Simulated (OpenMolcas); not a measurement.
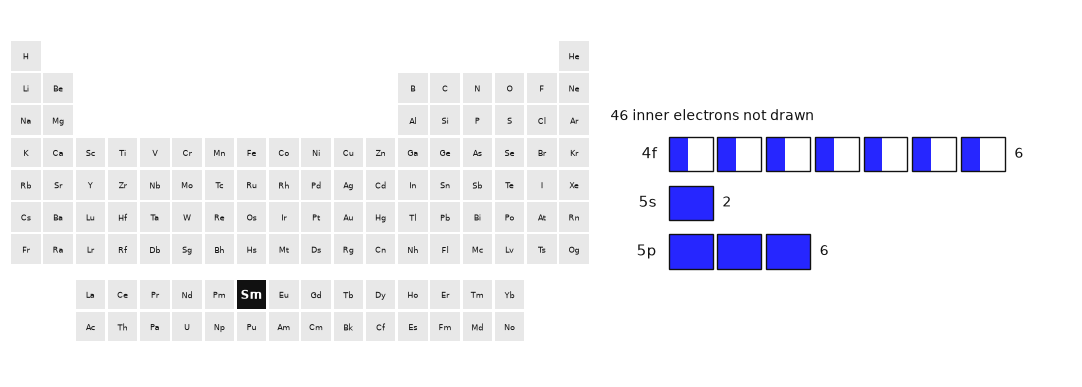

Left, the place of samarium in the periodic table; right, the outer shells of the leading configuration of the lowest level: a box for each of the 2l + 1 orbitals, shaded by the share of the shell that is filled, with the electron count at the right.

## Sm²⁺: multiconfigurational calculation (part 1 of 2)

Sm²⁺, among 6 point charges of −0.5 e at 2.57 Å, octahedron (Oh), whose field is part of the energies. Computed at this level: state-averaged CASSCF, active space 6 electrons in the shell 4f, basis ANO-RCC-VDZP, DKH2 scalar Hamiltonian, spin-orbit coupling by RASSI with atomic mean-field integrals (OpenMolcas).

### The program's output (extracts)
```
--- SEWARD ---
Basis set label: SM.ANO-RCC...7S6P4D2F1G.

      Electronic valence basis set:
      ------------------
      Associated Effective Charge  62.000000 au
      Associated Actual Charge     62.000000 au
      Nuclear Model: Point charge

      Shell  nPrim  nBasis  Cartesian Spherical Contaminant
         s      25       7        X
         p      22       6        X
         d      15       4                 X
         f      11       2                 X
         g       4       1                 X
                  Relativistic Douglas-Kroll-Hess integrals:
                    - DKH order of Hamiltonian: 2
                    - DKH order of Properties : 0
                  Atomic mean-field integrals
--- RASSCF ---
Wave function specifications:
      -----------------------------

      Number of closed shell electrons          54
      Number of electrons in active shells       6
      Max number of holes in RAS1 space          0
      Max nr of electrons in RAS3 space          0
      Number of inactive orbitals               27
      Number of active orbitals                  7
      Number of secondary orbitals              34
      Spin quantum number                      3.0
      State symmetry                             1
Orbital specifications:
      -----------------------

      Symmetry species                           1   2
                                                ag  au
      Frozen orbitals                            0   0
      Inactive orbitals                         15  12
      Active orbitals                            0   7
      RAS1 orbitals                              0   0
      RAS2 orbitals                              0   7
      RAS3 orbitals                              0   0
      Secondary orbitals                        21  13
      Deleted orbitals                           0   0
      Number of basis functions                 36  32
      Number of CSFs                             7
      Number of root(s) required                 7
      Iter CI   SX   CI       RASSCF       Energy    max ROT     max BLB   max BLB  Level Ln srch  Step   QN
          iter iter root      energy       change     param      element    value   shift minimum  type update
 Nr of preliminary CI iterations:   1
      Total energies have been shifted. Add               -10000.00 au
        1   1    8    0  -419.10798019    0.00E+00   2.60E-02   12  25 2  5.60E-02*  0.50   0.00    SX    NO
        2   1    7    0  -419.11215482   -4.17E-03* -1.68E-02    9  25 2  3.91E-02*  0.40   0.00    SX    NO
        3   1    7    0  -419.11361506   -1.46E-03*  1.26E-02   13  26 1  2.71E-02*  0.47   0.00    SX    NO
        4   1    7    0  -419.11444250   -8.27E-04* -8.80E-03   10  23 1 -1.97E-02*  0.42   0.00    SX    NO
        5   1    7    0  -419.11481633   -3.74E-04*  3.64E-03   10  23 1  1.41E-02*  0.46   0.58    LS   YES
        6   1    6    0  -419.11524130   -4.25E-04*  1.94E-04   10  20 2  5.61E-04*  0.44   1.02    QN   YES
        7   1    5    0  -419.11524237   -1.07E-06*  8.01E-05   10  20 2  2.79E-04*  0.44   1.41    LS   YES
        8   1    6    0  -419.11524247   -1.00E-07*  5.03E-05   10  20 2  1.62E-04*  0.44   1.00    QN   YES
        9   1    4    0  -419.11524252   -4.96E-08*  8.17E-06   10  20 2  2.27E-05   0.44   1.15    QN   YES
       10   1    3    0  -419.11524252   -9.88E-10   6.47E-07   15  16 1 -3.14E-06   0.44   1.03    QN   YES
      Convergence after 10 iterations
       11   1    3    0  -419.11524252    1.82E-12   6.47E-07   15  16 1 -8.31E-07   0.44   1.03    QN   YES
      Natural orbitals and occupation numbers for root  1
      sym 2:   1.000000   1.000000   1.000000   1.000000   0.000000   1.000000   1.000000
      Natural orbitals and occupation numbers for root  2
      sym 2:  -0.000000   1.000000   1.000000   1.000000   1.000000   1.000000   1.000000
      Natural orbitals and occupation numbers for root  3
      sym 2:   1.000000   1.000000   1.000000  -0.000000   1.000000   1.000000   1.000000
::    RASSCF root number  1 Total energy: -10419.11557417
::    RASSCF root number  2 Total energy: -10419.11557417
::    RASSCF root number  3 Total energy: -10419.11557417
::    RASSCF root number  4 Total energy: -10419.11510380
::    RASSCF root number  5 Total energy: -10419.11510380
::    RASSCF root number  6 Total energy: -10419.11510380
::    RASSCF root number  7 Total energy: -10419.11466375
--- RASSCF ---
Wave function specifications:
      -----------------------------

      Number of closed shell electrons          54
      Number of electrons in active shells       6
      Max number of holes in RAS1 space          0
      Max nr of electrons in RAS3 space          0
      Number of inactive orbitals               27
      Number of active orbitals                  7
      Number of secondary orbitals              34
      Spin quantum number                      2.0
      State symmetry                             1
Orbital specifications:
      -----------------------

      Symmetry species                           1   2
                                                ag  au
      Frozen orbitals                            0   0
      Inactive orbitals                         15  12
      Active orbitals                            0   7
      RAS1 orbitals                              0   0
      RAS2 orbitals                              0   7
      RAS3 orbitals                              0   0
      Secondary orbitals                        21  13
      Deleted orbitals                           0   0
      Number of basis functions                 36  32
      Number of CSFs                           140
      Number of root(s) required               140
      Iter CI   SX   CI       RASSCF       Energy    max ROT     max BLB   max BLB  Level Ln srch  Step   QN
          iter iter root      energy       change     param      element    value   shift minimum  type update
 Nr of preliminary CI iterations:   1
        1   1    0    0-10418.91501054    0.00E+00   0.00E+00   14  27 2 -1.80E-02*  0.00   0.00    SX    NO
      Natural orbitals and occupation numbers for root  1
      sym 2:   0.773649   0.886615   0.908832   0.922951   0.909937   0.824949   0.773068
      Natural orbitals and occupation numbers for root  2
      sym 2:   0.922944   0.886623   0.909097   0.824952   0.773062   0.773647   0.909674
      Natural orbitals and occupation numbers for root  3
      sym 2:   0.773043   0.886889   0.909419   0.773047   0.922605   0.909427   0.825570
::    RASSCF root number  1 Total energy: -10419.01663303
::    RASSCF root number  2 Total energy: -10419.01663303
::    RASSCF root number  3 Total energy: -10419.01663303
::    RASSCF root number  4 Total energy: -10419.01646122
::    RASSCF root number  5 Total energy: -10419.01646122
::    RASSCF root number  6 Total energy: -10419.00249250
::    RASSCF root number  7 Total energy: -10419.00249250
::    RASSCF root number  8 Total energy: -10419.00249250
::    RASSCF root number  9 Total energy: -10419.00244333
::    RASSCF root number 10 Total energy: -10419.00244333
::    RASSCF root number 11 Total energy: -10419.00229835
::    RASSCF root number 12 Total energy: -10419.00229835
::    RASSCF root number 13 Total energy: -10419.00229835
::    RASSCF root number 14 Total energy: -10419.00208593
::    RASSCF root number 15 Total energy: -10419.00208593
::    RASSCF root number 16 Total energy: -10419.00208593
::    RASSCF root number 17 Total energy: -10419.00164906
::    RASSCF root number 18 Total energy: -10419.00164906
::    RASSCF root number 19 Total energy: -10419.00162571
::    RASSCF root number 20 Total energy: -10419.00162571
::    RASSCF root number 21 Total energy: -10419.00162571
::    RASSCF root number 22 Total energy: -10419.00158737
::    RASSCF root number 23 Total energy: -10418.99717614
::    RASSCF root number 24 Total energy: -10418.99708879
::    RASSCF root number 25 Total energy: -10418.99708879
::    RASSCF root number 26 Total energy: -10418.99708879
::    RASSCF root number 27 Total energy: -10418.99702402
::    RASSCF root number 28 Total energy: -10418.99702402
::    RASSCF root number 29 Total energy: -10418.99673049
::    RASSCF root number 30 Total energy: -10418.99673049
--- RASSCF ---
Wave function specifications:
      -----------------------------

      Number of closed shell electrons          54
      Number of electrons in active shells       6
      Max number of holes in RAS1 space          0
      Max nr of electrons in RAS3 space          0
      Number of inactive orbitals               27
      Number of active orbitals                  7
      Number of secondary orbitals              34
      Spin quantum number                      1.0
      State symmetry                             1
Orbital specifications:
      -----------------------

      Symmetry species                           1   2
                                                ag  au
      Frozen orbitals                            0   0
      Inactive orbitals                         15  12
      Active orbitals                            0   7
      RAS1 orbitals                              0   0
      RAS2 orbitals                              0   7
      RAS3 orbitals                              0   0
      Secondary orbitals                        21  13
      Deleted orbitals                           0   0
      Number of basis functions                 36  32
      Number of CSFs                           588
      Number of root(s) required               162
      Iter CI   SX   CI       RASSCF       Energy    max ROT     max BLB   max BLB  Level Ln srch  Step   QN
          iter iter root      energy       change     param      element    value   shift minimum  type update
 Nr of preliminary CI iterations:   1
        1   1    0    0-10418.90870356    0.00E+00   0.00E+00   14  27 2 -1.93E-02*  0.00   0.00    SX    NO
      Natural orbitals and occupation numbers for root  1
      sym 2:   0.849354   0.857988   0.865180   0.850117   0.847889   0.867032   0.862438
      Natural orbitals and occupation numbers for root  2
      sym 2:   0.848945   0.858256   0.864933   0.847961   0.850306   0.867447   0.862154
      Natural orbitals and occupation numbers for root  3
      sym 2:   0.847777   0.857471   0.866414   0.850184   0.865265   0.863171   0.849718
::    RASSCF root number  1 Total energy: -10418.93310005
::    RASSCF root number  2 Total energy: -10418.93310005
::    RASSCF root number  3 Total energy: -10418.93310005
::    RASSCF root number  4 Total energy: -10418.92799119
::    RASSCF root number  5 Total energy: -10418.92799119
::    RASSCF root number  6 Total energy: -10418.92799119
::    RASSCF root number  7 Total energy: -10418.92798245
::    RASSCF root number  8 Total energy: -10418.92798245
::    RASSCF root number  9 Total energy: -10418.92798245
::    RASSCF root number 10 Total energy: -10418.92793607
::    RASSCF root number 11 Total energy: -10418.92790862
::    RASSCF root number 12 Total energy: -10418.92790862
::    RASSCF root number 13 Total energy: -10418.92790862
::    RASSCF root number 14 Total energy: -10418.92789557
::    RASSCF root number 15 Total energy: -10418.92789557
::    RASSCF root number 16 Total energy: -10418.92787848
::    RASSCF root number 17 Total energy: -10418.92787848
::    RASSCF root number 18 Total energy: -10418.92787848
::    RASSCF root number 19 Total energy: -10418.92774468
::    RASSCF root number 20 Total energy: -10418.92774468
::    RASSCF root number 21 Total energy: -10418.92774468
::    RASSCF root number 22 Total energy: -10418.92774424
::    RASSCF root number 23 Total energy: -10418.92774424
::    RASSCF root number 24 Total energy: -10418.92774383
::    RASSCF root number 25 Total energy: -10418.92774383
::    RASSCF root number 26 Total energy: -10418.92774383
::    RASSCF root number 27 Total energy: -10418.92423609
::    RASSCF root number 28 Total energy: -10418.92421123
::    RASSCF root number 29 Total energy: -10418.92421123
::    RASSCF root number 30 Total energy: -10418.92421123
--- RASSCF ---
Wave function specifications:
      -----------------------------

      Number of closed shell electrons          54
      Number of electrons in active shells       6
      Max number of holes in RAS1 space          0
      Max nr of electrons in RAS3 space          0
      Number of inactive orbitals               27
      Number of active orbitals                  7
      Number of secondary orbitals              34
      Spin quantum number                      0.0
      State symmetry                             1
Orbital specifications:
      -----------------------

      Symmetry species                           1   2
                                                ag  au
      Frozen orbitals                            0   0
      Inactive orbitals                         15  12
      Active orbitals                            0   7
      RAS1 orbitals                              0   0
      RAS2 orbitals                              0   7
      RAS3 orbitals                              0   0
      Secondary orbitals                        21  13
      Deleted orbitals                           0   0
      Number of basis functions                 36  32
      Number of CSFs                           490
      Number of root(s) required               162
      Iter CI   SX   CI       RASSCF       Energy    max ROT     max BLB   max BLB  Level Ln srch  Step   QN
          iter iter root      energy       change     param      element    value   shift minimum  type update
 Nr of preliminary CI iterations:   1
        1   1    0    0-10418.86154643    0.00E+00   0.00E+00   14  27 2 -2.37E-02*  0.00   0.00    SX    NO
      Natural orbitals and occupation numbers for root  1
      sym 2:   0.851193   0.855692   0.863576   0.851193   0.851193   0.863576   0.863576
      Natural orbitals and occupation numbers for root  2
      sym 2:   0.813478   0.988086   1.015462   0.827524   0.328531   1.015581   1.011338
      Natural orbitals and occupation numbers for root  3
      sym 2:   0.485509   0.988086   1.012793   0.499564   0.984489   1.012674   1.016884
::    RASSCF root number  1 Total energy: -10418.89536117
::    RASSCF root number  2 Total energy: -10418.89154196
::    RASSCF root number  3 Total energy: -10418.89154196
::    RASSCF root number  4 Total energy: -10418.89154162
::    RASSCF root number  5 Total energy: -10418.89154162
::    RASSCF root number  6 Total energy: -10418.89154162
::    RASSCF root number  7 Total energy: -10418.89154095
::    RASSCF root number  8 Total energy: -10418.89123933
::    RASSCF root number  9 Total energy: -10418.89123933
::    RASSCF root number 10 Total energy: -10418.89123933
::    RASSCF root number 11 Total energy: -10418.89123202
::    RASSCF root number 12 Total energy: -10418.89123202
::    RASSCF root number 13 Total energy: -10418.89123202
::    RASSCF root number 14 Total energy: -10418.89107597
::    RASSCF root number 15 Total energy: -10418.89107023
::    RASSCF root number 16 Total energy: -10418.89107023
::    RASSCF root number 17 Total energy: -10418.89107023
::    RASSCF root number 18 Total energy: -10418.89106800
::    RASSCF root number 19 Total energy: -10418.89106800
::    RASSCF root number 20 Total energy: -10418.89100493
::    RASSCF root number 21 Total energy: -10418.89100493
::    RASSCF root number 22 Total energy: -10418.89100493
::    RASSCF root number 23 Total energy: -10418.89099429
::    RASSCF root number 24 Total energy: -10418.89099429
::    RASSCF root number 25 Total energy: -10418.89099429
::    RASSCF root number 26 Total energy: -10418.89098187
::    RASSCF root number 27 Total energy: -10418.88604648
::    RASSCF root number 28 Total energy: -10418.88604648
::    RASSCF root number 29 Total energy: -10418.88604648
::    RASSCF root number 30 Total energy: -10418.88603136
```

(Continued in part 2.) Outcome of the run: converged.

The OpenMolcas run behind this took 2.9 min on one thread (processor not recorded).
